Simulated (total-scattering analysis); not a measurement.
# Glassy 80SiO₂–20Li₂O (mol %) under pressure

Shown are four simulated samples of glassy 80SiO₂–20Li₂O (mol %) at 300 K that differ in pressure. The method: classical molecular dynamics, Morse and Coulomb pair potential with partial charges (Pedone, Malavasi, Menziani, Cormack and Segre, J. Phys. Chem. B 110, 11780 (2006)). Each curve is an average over some 8 ps. Each sample was melted from a random start and cooled at 200 K/ps.

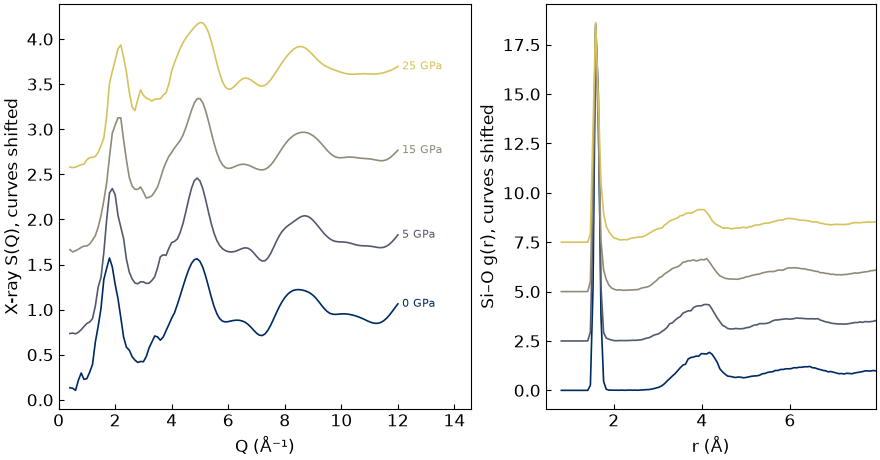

| pressure (GPa) | density (g/cm³) | highest peak of S(Q) (Å⁻¹) | S there | Si–O distance (Å) | O around Si up to 2.1 Å |
| --- | --- | --- | --- | --- | --- |
| 0 | 2.33 | 1.81 | 1.57 | 1.61 | 4.0 |
| 5 | 2.74 | 4.90 | 1.65 | 1.60 | 4.0 |
| 15 | 3.14 | 4.95 | 1.59 | 1.59 | 4.2 |
| 25 | 3.43 | 5.04 | 1.49 | 1.59 | 4.3 |

From 0 GPa to 25 GPa the density rises by 47 %. The highest peak isn't the same one in all samples: another takes the lead as the pressure changes. S(Q) may fall below zero in this (Faber–Ziman) form, because a smooth part from the difference between the atoms, ⟨f²⟩ − ⟨f⟩², is taken off first.

Wall times in the study that this comes from, which may hold more runs than are used here (LAMMPS, Li82Si159O359, 600 atoms), all on 1 thread of Arm Neoverse V2, shared host:

| run | wall time |
| --- | --- |
| dynamics of 19603 steps in all | 48 s |
| dynamics of 19614 steps in all | 50 s |
| dynamics of 19624 steps in all | 52 s |
| dynamics of 19597 steps in all | 53 s |
